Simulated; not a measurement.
# The (100) face of fcc Al (6-atom slab): surface electronic structure, part 2 of 3

Aim: the bands that angle-resolved photoemission would see on the (100) face of fcc Al (6-atom slab), and the vacuum level.

From the literature, measured:
- Work function, clean Al(100): 4.41 eV (quoted literature experimental value). Quoted in “Microstructure, Corrosion and Mechanical Properties of TiC Particles/Al-5Mg Composite Fillers for Tungsten Arc Welding of 5083 Aluminum Alloy”, 2019, pmc:6766326.
- Band energy, surface-state band bottom at Gamma-bar, energy below Fermi level: 2.76 eV (angle-resolved UPS (He I); sputtered and annealed clean single-crystal surface; Band bottom from a parabolic fit to the photoemission dispersion; Table II credits the experimental values to ref. 10). Quoted in “Theoretical analysis of the electronic structure of the stable and metastable c(2x2) phases of Na on Al(001): Comparison with angle-resolved ultra-violet photoemission spectra”, 1998, arxiv:cond-mat/9808012.

DFT, PBEsol, plane-wave PAW, default files, scalar-relativistic.

So far, work function, upper face (eV): step 3 (relaxing the atoms) 4.32.

### Step 4. Layer-resolved bands, DOS and potential

This is the main run. States are solved along the surface zone's path and weighed by where they lie along the normal, since photoemission sees the top layers.

Input file input.yaml:

```yaml
crystal:
  lattice:
    - [2.8635066922, 0.0, 0.0]
    - [-2.8635066922, 2.8635066922, 0.0]
    - [0.0, 0.0, 24.124025]
  atoms:
    - { symbol: Al, position: [1.0, 1.0, 0.7085210154] }
    - { symbol: Al, position: [1.0, 0.5, 0.624526187] }
    - { symbol: Al, position: [1.0, 1.0, 0.541966567] }
    - { symbol: Al, position: [1.0, 0.5, 0.458033433] }
    - { symbol: Al, position: [1.0, 1.0, 0.375473813] }
    - { symbol: Al, position: [1.0, 0.5, 0.2914789846] }
kpoints:
  mp_grid: { grid: [18, 18, 1] }
scf:
  occupations: { method: fermi_dirac, width: 0.05 }
  n_extra_bands: 8
hamiltonian:
  xc: pbesol
  pseudopotentials: { kind: paw }
output:
  forces: true
  write_potential: true
  volumetric_format: []
  efg: { contact_densities: true }
  dos:
    projected: true
    de: 0.05
    e_range: [-30, 12]
    method: { smearing: { sigma: 0.15, scheme: gaussian } }
  eigenstates:
    kpoints:
      - [0.5, 0.0, 0.0]
      - [0.45833333, 0.0, 0.0]
      - [0.41666667, 0.0, 0.0]
      - [0.375, 0.0, 0.0]
      - [0.33333333, 0.0, 0.0]
      - [0.29166667, 0.0, 0.0]
      # [... 29 more points ...]
      - [0.05555556, 0.05555556, 0.0]
      - [0.02777778, 0.02777778, 0.0]
    e_range: [-8.0, 4.0]
    unfold:
      supercell_matrix: [[1, 0, 0], [0, 1, 0], [0, 0, 1]]
      layers:
        axis: 3
        edges: [0.124357, 0.416067, 0.43705, 0.56295, 0.583933, 0.875643]
```

Started as:

```sh
$ dft run input.yaml --threads 2 --pin off --max-ram 4096MiB --backend cpu --events-out ev --progress --plain --runs-dir out
```

Numbers of over 12 decimals in the logs are rounded to 6 here.

The log of the run:

```text
[...]
Crystal: 6 atoms, lattice volume = 197.809 Å³
Basis set: ecut = 420 eV, 3877 PW (Γ), exchange–correlation on 40×60×324 points (8 copies of the dense FFT grid, shifted against one another)
Bands: 17, of which v1, the nominal top of the filled ones, is band 9 counted from 1 (8 counted from 0)
Symmetry: 16 space group operations
[...]
k-points: 55 of 324
[...]
SCF iter   1: F=—  HF=-3146.171223 eV  |F-HF|=—  |Δ(HF+E_count)|=         —  Δρ=1.10e-3  dr2=1.75e-2  ethr=1.77e-3  ⟨swp⟩=9.0  Hψ=7076  notcnv=0  defer=8
[...]
SCF iter   6: F=-3146.170549 eV  HF=-3146.170549 eV  |F-HF|=2.61e-10  |Δ(HF+E_count)|=   3.60e-8  Δρ=5.30e-7  dr2=1.42e-9  ethr=4.29e-10  ⟨swp⟩=15.6  Hψ=7609  notcnv=0
the search or the solves at the SCF's close seem to have found levels that the self-consistency loop had missed (the run counts 1). By its estimate they hold under 1e-12 electrons; where the run keeps them, the occupations were computed again with them
SCF 1 converged in 6 iterations: F = -3146.170549 eV  dr2 = 1.42e-9
[...]
SCF converged after 6 iterations
Free energy (F): -3146.170549 eV
[...]
Internal energy: -3146.151080 eV  (E = F + TS)
E sigma→0 (E₀):  -3146.160815 eV
Entropy (-TS):   -0.019470 eV (-3.245 meV/atom)
Fermi energy:    1.838987 eV
[...]
--- Forces (eV/Å), atoms counted from 1 ---
  atom   1  Al    -0.00000000     0.00000000    -0.01726810
  atom   2  Al     0.00000000    -0.00000000     0.02207478
  atom   3  Al     0.00000000     0.00000000    -0.10924374
  atom   4  Al    -0.00000000     0.00000000     0.10924374
  atom   5  Al     0.00000000    -0.00000000    -0.02207478
  atom   6  Al     0.00000000     0.00000000     0.01726810
  max |Σ_I F_I| component: 6.94e-29 eV/Å
[...]
atom   1  Al V_zz =    +1.059000   η = 0.0000   by run symmetry: allowed
            electrostatic potential = -1222.395931 V   contact ρ = 10048.373909 e/Å³
  atom   2  Al V_zz =    -0.216225   η = 0.0000   by run symmetry: allowed
            electrostatic potential = -1222.478553 V   contact ρ = 10045.159398 e/Å³
  atom   3  Al V_zz =    +0.029774   η = 0.0000   by run symmetry: allowed
            electrostatic potential = -1222.504731 V   contact ρ = 10045.430839 e/Å³
  atom   4  Al V_zz =    +0.029774   η = 0.0000   by run symmetry: allowed
            electrostatic potential = -1222.504731 V   contact ρ = 10045.430839 e/Å³
  atom   5  Al V_zz =    -0.216225   η = 0.0000   by run symmetry: allowed
            electrostatic potential = -1222.478553 V   contact ρ = 10045.159398 e/Å³
  atom   6  Al V_zz =    +1.059000   η = 0.0000   by run symmetry: allowed
            electrostatic potential = -1222.395931 V   contact ρ = 10048.373909 e/Å³
--- Band table (eV; the first three rows and the last of 55) ---
  k-point 0: bands = [... 5 lower, -1.8306, -0.2964, 2.5329, 4.5457, 5.8705, 6.1687, 7.2386, 7.5393, ... 4 higher]
  k-point 1: bands = [... 5 lower, -1.7768, -0.2449, 2.5837, 4.5959, 5.9102, 5.9822, 6.2158, 6.5816, ... 4 higher]
  k-point 2: bands = [... 5 lower, -1.6158, -0.0907, 2.7299, 4.4523, 4.6965, 5.1033, 6.0453, 6.1420, ... 4 higher]
  k-point 54: bands = [... 5 lower, 0.4020, 0.7677, 0.7677, 1.0359, 1.0359, 2.0891, 2.0891, 2.2221, ... 4 higher]
```

Run time: 10 s. Hardware: 2 threads of Arm Neoverse V1, shared host; peak memory 0.53 GiB; 20 s of CPU time.

This step gave:

- free energy: -3146.1705 eV
- energy at zero smearing: -3146.1608 eV
- smearing term TS: 0.01947 eV
- Fermi energy: 1.839 eV
- share of occupied states in no projected shell: 0.0148 of the occupied states in the window
- DOS at the Fermi level: 2.433 states/eV/cell
- work function, upper face: 4.325 eV
- work function, lower face: 4.325 eV

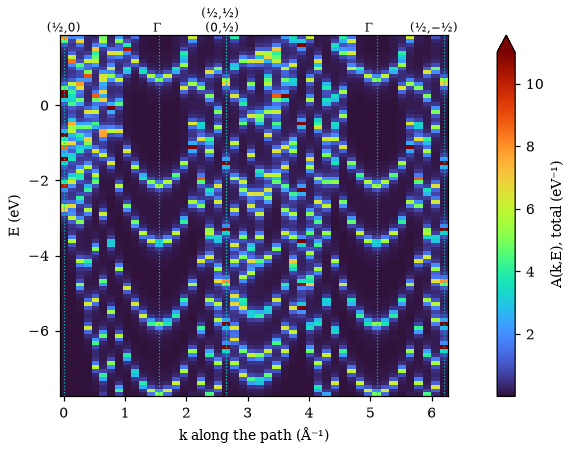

A(k,E), total over k along the path and E. Zero: Fermi level.

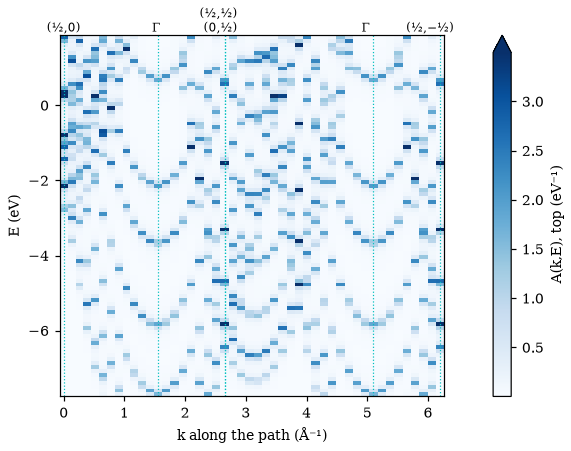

A(k,E), top over k along the path and E. Zero: Fermi level.

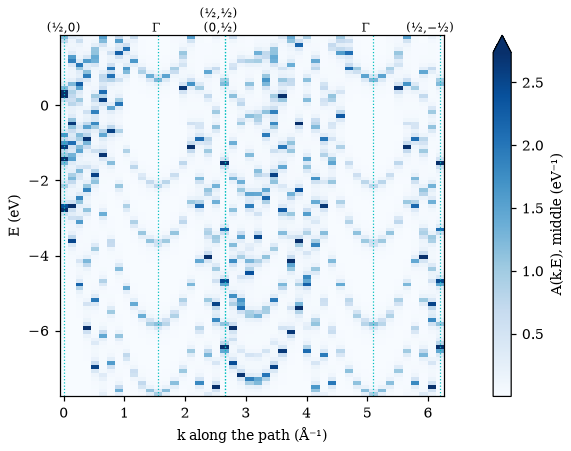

A(k,E), middle over k along the path and E. Zero: Fermi level.

Peaks of A(k,E) at the labelled points: for each region the eleven nearest the zero at most, each over 6 % of that point's highest, and the highest may be left out; weight and spread sum the levels within three half widths or 0.3 eV, so near peaks share levels. Peaks of the spectral function, the first 40 of 93 rows:

```
point  weight on  E (eV)  A (1/eV)  weight near the peak  rms spread of levels (eV)
(½,0)      total   -2.74     12.86                     2                          0
(½,0)      total   -2.12     12.47                     2                          0
(½,0)      total   -1.44     13.11                     2                          0
(½,0)      total   -1.08     13.08                     4                      0.134
(½,0)      total    -0.8     13.26                     4                      0.134
(½,0)      total    0.26     14.13                     4                      0.067
(½,0)      total    0.38      14.4                     4                      0.067
(½,0)      total    1.78     12.77                     2                          0
(½,0)        top   -2.74     2.743                 0.424                          0
(½,0)        top   -2.12     5.093                 0.822                          0
(½,0)        top   -1.44     2.907                 0.435                          0
(½,0)        top   -1.08     4.392                 1.441                      0.134
(½,0)        top    -0.8     5.057                 1.441                      0.134
(½,0)        top    0.26     4.694                 1.375                      0.066
(½,0)        top    0.38     5.126                 1.375                      0.066
(½,0)        top    1.78     4.406                  0.69                          0
(½,0)     middle   -2.74     5.743                 0.899                          0
(½,0)     middle   -2.12     1.121                  0.17                          0
(½,0)     middle   -1.44     5.407                 0.836                          0
(½,0)     middle   -1.08     4.053                 0.865                      0.119
(½,0)     middle    -0.8     1.677                 0.865                      0.119
(½,0)     middle    0.26     3.044                 0.957                      0.066
(½,0)     middle    0.38     3.796                 0.957                      0.066
(½,0)     middle    1.78     1.922                   0.3                          0
    Γ      total   -7.68     6.221                     1                          0
    Γ      total   -5.84     6.367                     1                          0
    Γ      total   -3.66     6.154                     1                          0
    Γ      total   -2.14     6.323                     1                          0
    Γ      total     0.7      6.28                     1                          0
    Γ        top   -7.68     2.053                  0.33                          0
    Γ        top   -5.84     2.306                 0.362                          0
    Γ        top   -3.66     2.364                 0.384                          0
    Γ        top   -2.14     2.407                 0.381                          0
    Γ        top     0.7     2.309                 0.368                          0
    Γ     middle   -7.68     1.179                 0.189                          0
    Γ     middle   -5.84     1.416                 0.222                          0
    Γ     middle   -3.66     1.141                 0.185                          0
    Γ     middle   -2.14     0.877                 0.139                          0
    Γ     middle     0.7     1.582                 0.252                          0
(0,½)      total   -6.46     12.68                     2                          0
```

The DOS has structure finer than the step of the table below, so its rows give means over 1 eV, whole bins alone (the curve runs from -12.7 to 1.57 eV). Peaks (eV: height): total -6.3: 1.88, -5.5: 2.22, -3.1: 2.64, -2.4: 2.89, -1.3: 2.87, 0.4: 2.89, 1.1: 3.30; Al 3p -5.5: 1.45, -3.1: 1.74, -2.3: 1.93, -1.2: 1.98, -0.2: 1.91, 0.5: 2.00, 1.1: 2.18; Al 3s -5.5: 0.759, -4.8: 0.671, -3.1: 0.866, -2.4: 0.933, -1.3: 0.819, 0.2: 0.812, 1.1: 0.879.

The DOS by E, zero at the Fermi level; means over each step; values in states/eV/cell:

| E (eV) | total | Al 3p | Al 3s |
| --- | --- | --- | --- |
| -12 | 0 | 0 | 0 |
| -11 | 0.138 | 0.0379 | 0.100 |
| -10 | 0.605 | 0.299 | 0.305 |
| -9 | 0.928 | 0.559 | 0.367 |
| -8 | 1.11 | 0.712 | 0.394 |
| -7 | 1.42 | 0.930 | 0.490 |
| -6 | 1.61 | 1.05 | 0.545 |
| -5 | 1.81 | 1.19 | 0.609 |
| -4 | 1.90 | 1.26 | 0.622 |
| -3 | 2.21 | 1.46 | 0.713 |
| -2 | 2.42 | 1.70 | 0.672 |
| -1 | 2.61 | 1.81 | 0.723 |
| 0 | 2.58 | 1.79 | 0.676 |
| 1 | 2.77 | 1.83 | 0.746 |

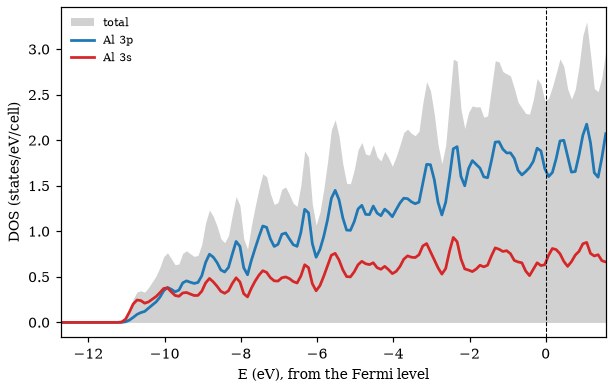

DOS against E.

This run's widths, added to any smearing of the DOS itself: Gaussian 0.45 eV, Lorentzian 0.2 eV plus 0.08 an eV of depth. Table of intensity by binding energy, zero at the Fermi level; values in % of the maximum within 13 eV:

```
binding energy (eV)  21.2 eV  100 eV  400 eV  1486.7 eV  8047.8 eV
                 -1     4.33    4.12    4.28       4.37       4.38
                  0     47.4    49.2    48.8       47.8       47.2
                  1     98.0    99.1    98.5       98.3       98.3
                  2     93.3    90.6    92.1       91.5       90.3
                  3     94.5    82.1    89.5       94.9       96.4
                  4     80.8    66.9    75.9       82.4       84.4
                  5     76.7    61.0    71.0       78.1       80.1
                  6     65.9    51.3    61.0       67.9       70.1
                  7     57.7    43.9    53.5       60.5       63.0
                  8     46.7    34.0    43.0       50.3       53.1
                  9     37.7    25.4    34.2       42.0       45.4
                 10     26.5    15.9    23.3       31.2       35.0
                 11     11.7    6.56    10.1       14.3       16.5
                 12        -    2.51    3.57       4.71       5.28
```

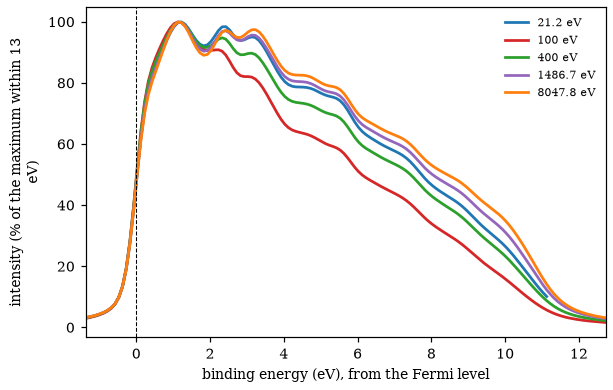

Intensity, plotted against binding energy.

Maxima picked by a test of local sharpness, so broad peaks and shoulders can be missing; peaks within 0.45 eV of a curve's cut are left out. Valence peaks, by row:

```csv
photon energy (eV),binding energy (eV),height (% of the maximum within 13 eV),main shell,its share (%)
21.2,3.15,95.11,Al 3s,82.47
21.2,2.4,98.55,Al 3s,80.96
21.2,1.2,100,Al 3s,77.53
100,1.15,100,Al 3p,62.91
400,3.1,89.77,Al 3s,64.35
400,2.35,94.79,Al 3s,61.82
400,1.15,100,Al 3s,57.19
1487,3.15,95.72,Al 3s,87.28
1487,2.4,97.17,Al 3s,86.12
1487,1.15,100,Al 3s,84.44
8048,3.2,97.53,Al 3s,98.02
8048,2.4,97.21,Al 3s,97.79
8048,1.15,100,Al 3s,97.57
```

The planar mean, electrostatic potential oscillates, so the rows of the table below give means over windows of 2.01 Å about each position, cut where the curve ends. Its maxima inside the range that stand out by 2 % of the span (Å: eV): 8.0: -1.99, 10.1: -2.34, 12.1: -1.93, 14.0: -2.34, 16.1: -1.99. Its minima: 7.1: -5.91, 9.1: -6.07, 11.0: -6.05, 13.1: -6.05, 15.0: -6.07, 17.0: -5.91.

From the Fermi level. Table of planar mean, electrostatic potential by z; means over each step:

```csv
z (Å),"planar mean, electrostatic potential (eV)"
1.00,4.33
3.01,4.32
5.02,3.55
7.03,-4.19
9.04,-4.65
11.05,-4.62
13.06,-4.62
15.07,-4.65
17.08,-4.19
19.09,3.54
21.10,4.32
23.11,4.33
```

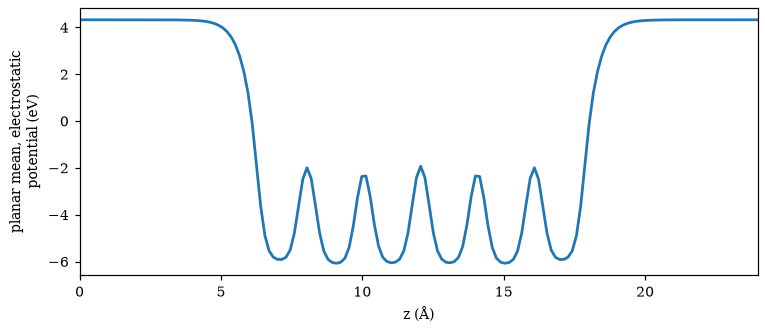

Planar mean, electrostatic potential, plotted against z.

Shapes are the site's partial DOS without matrix elements, which overweights lines from ligand s bands. The intensity by emission energy less the core level's binding energy, zero at the Fermi level; read off at these points; values in % of the unpolarised maximum:

```csv
emission energy less the core level's binding energy (eV),Al K-beta,"Al K-beta, E along x","Al K-beta, E along y","Al K-beta, E along z","Al L2,3"
-12.0,3.53,3.59,3.59,3.39,4.53
-11.0,7.90,8.03,8.03,7.64,16.4
-10.0,18.0,18.5,18.5,17.2,35.4
-9.0,30.1,30.8,30.8,28.8,45.8
-8.0,41.0,42.1,42.1,38.8,53.6
-7.0,50.9,52.2,52.2,48.3,63.1
-6.0,59.0,61.1,61.1,54.6,70.7
-5.0,67.2,69.8,69.8,62.1,80.5
-4.0,74.1,78.9,78.9,64.3,85.4
-3.0,85.3,90.5,90.5,74.9,97.1
-2.3,92.8,95.2,95.2,88.0,95.0
-2.0,95.5,94.5,94.5,97.5,91.7
-1.2,99.9,93.3,93.3,113,99.7
-1.1,99.6,92.6,92.6,113,99.8
-1.0,98.9,91.6,91.6,113,99.0
0.0,55.3,50.1,50.1,59.8,46.0
1.0,8.81,8.22,8.22,9.18,1.93
```

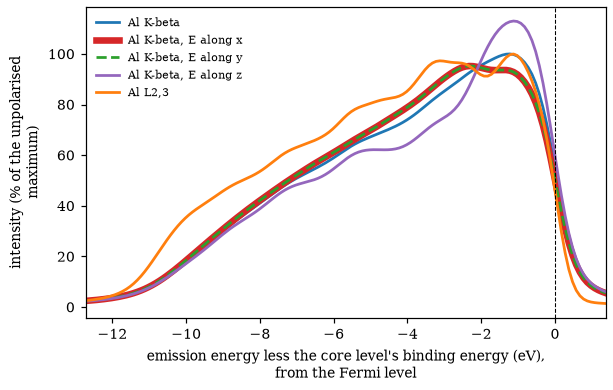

Intensity against emission energy less the core level's binding energy.

Recipe: projected DOS times atomic cross section and asymmetry factor (linear light, 0° from the polarisation), occupied states only, Fermi edge at 300 K, a Lorentzian width of 0.2 eV growing by 0.08 eV per eV of binding energy, and a resolution of 0.45 eV. Each atom is damped by exp[−depth/(λ cos θ)], θ = 75° from the normal, λ from the universal curve. Curves are cut 10 eV under the photon energy, above any shell that the free atom's threshold puts out of reach, or at the lower edge of the window: 11.2 eV at 21.2 eV, 12.8 eV at 100 eV, 12.8 eV at 400 eV, 12.8 eV at 1486.7 eV and 12.8 eV at 8047.8 eV. Matrix elements of the solid and inelastic losses aren't modelled, nor non-dipole terms, which matter above 3 keV.

How the area divides among the shells (%):

```
shell  21.2 eV  100 eV  400 eV  1486.7 eV  8047.8 eV
Al 3s     82.1    46.1    64.0       87.2       98.0
Al 3p     17.9    53.9    36.0       12.8        2.0
```

Regions along c: top from 14.1 to 21.1 Å, middle from 10.5 to 13.6 Å.

States with weight above 0.08 nearest the zero at (½,0) of the zone, within the window kept, -8.0 to 1.9 eV (levels that the program groups as degenerate share a row):

```
E (eV)  weight, total  weight, top  weight, middle
 -2.74           2.00         0.42            0.90
 -2.13           2.00         0.82            0.17
 -1.44           2.00         0.43            0.84
 -1.07           2.00         0.67            0.63
 -0.80           2.00         0.77            0.24
  0.25           2.00         0.66            0.41
  0.38           2.00         0.72            0.54
  1.78           2.00         0.69            0.30
```

States with weight above 0.08 nearest the zero at Γ of the zone, within the window kept, -8.0 to 1.9 eV (levels that the program groups as degenerate share a row):

```
E (eV)  weight, total  weight, top  weight, middle
 -7.67           1.00         0.33            0.19
 -5.84           1.00         0.36            0.22
 -3.67           1.00         0.38            0.18
 -2.13           1.00         0.38            0.14
  0.69           1.00         0.37            0.25
```

States with weight above 0.08 nearest the zero at (0,½) of the zone, within the window kept, -8.0 to 1.9 eV (levels that the program groups as degenerate share a row):

```
E (eV)  weight, total  weight, top  weight, middle
 -6.46           2.00         0.42            0.88
 -5.82           2.00         0.81            0.17
 -4.71           2.00         0.68            0.62
 -3.33           2.00         0.66            0.37
 -1.53           2.00         0.71            0.46
  0.61           2.00         0.77            0.35
```

States with weight above 0.08 nearest the zero at (½,½) of the zone, within the window kept, -8.0 to 1.9 eV (levels that the program groups as degenerate share a row):

```
E (eV)  weight, total  weight, top  weight, middle
 -6.46           2.00         0.42            0.88
 -5.82           2.00         0.81            0.17
 -4.71           2.00         0.68            0.62
 -3.33           2.00         0.66            0.37
 -1.53           2.00         0.71            0.46
  0.61           2.00         0.77            0.35
```

The largest force component on a free atom is 0.022 eV/Å, so the atoms are at rest for these settings too. At the Fermi level the DOS is 2.43 states/eV a cell, and on the broadened curves Al 3p holds 68 % of the total there.

(Continued in part 3 of 3.)

[Logs are printed without paths, hosts, clocks, repeated set-up lines and the standing remarks that a program may print on its own settings, such as how far it seeks lower states.]

[Hosts, paths, dates, database ids (printed as entryN), source tags and the programs' standing remarks are cut or masked in the printed files.]

[Maps of the electrostatic potential energy from the program leave out the sawtooth potential of an applied field or a dipole correction, so their vacuum need not be flat; work functions include it.]
